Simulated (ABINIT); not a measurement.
# Neighbours in SnS₂, shell by shell

SnS₂ in the hexagonal space group P6₃mc, with a = 3.633 Å and c = 11.438 Å. The picture shows the structure after relaxing cell and atoms with LDA in ABINIT.

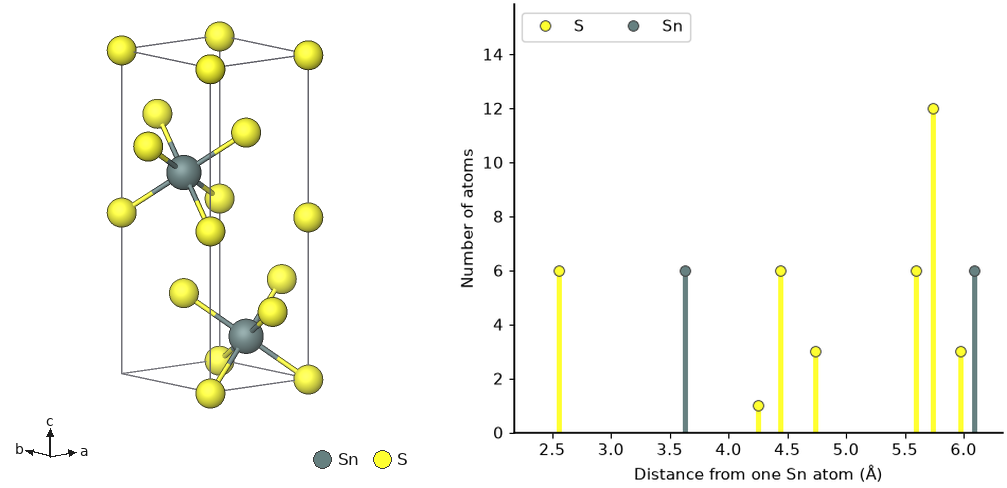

Counting outward from one Sn, the atoms come in shells: 6 S at 2.56 Å, 6 Sn at 3.63 Å, 1 S at 4.25 Å and 6 S at 4.44 Å. These are the distances at which a pair distribution function of the crystal peaks. The nearest other Sn atoms lie 3.63 Å away, 1.42 times as far as the first shell.

| distance (Å) | element | atoms |
| --- | --- | --- |
| 2.560 | S | 6 |
| 3.633 | Sn | 6 |
| 4.254 | S | 1 |
| 4.444 | S | 6 |
| 4.740 | S | 3 |
| 5.594 | S | 6 |
| 5.740 | S | 12 |
| 5.972 | S | 3 |
| 6.092 | Sn | 6 |

This is not the usual form of SnS₂, which has the space group P3̄m1.

Cost of the run (ABINIT, relax cell and atoms, LDA, SnS2, 6 atoms, k-mesh 9×9×2, cutoff 544.2 eV): 9.7 min of wall time on 4 MPI ranks of Arm Neoverse V1, shared host.
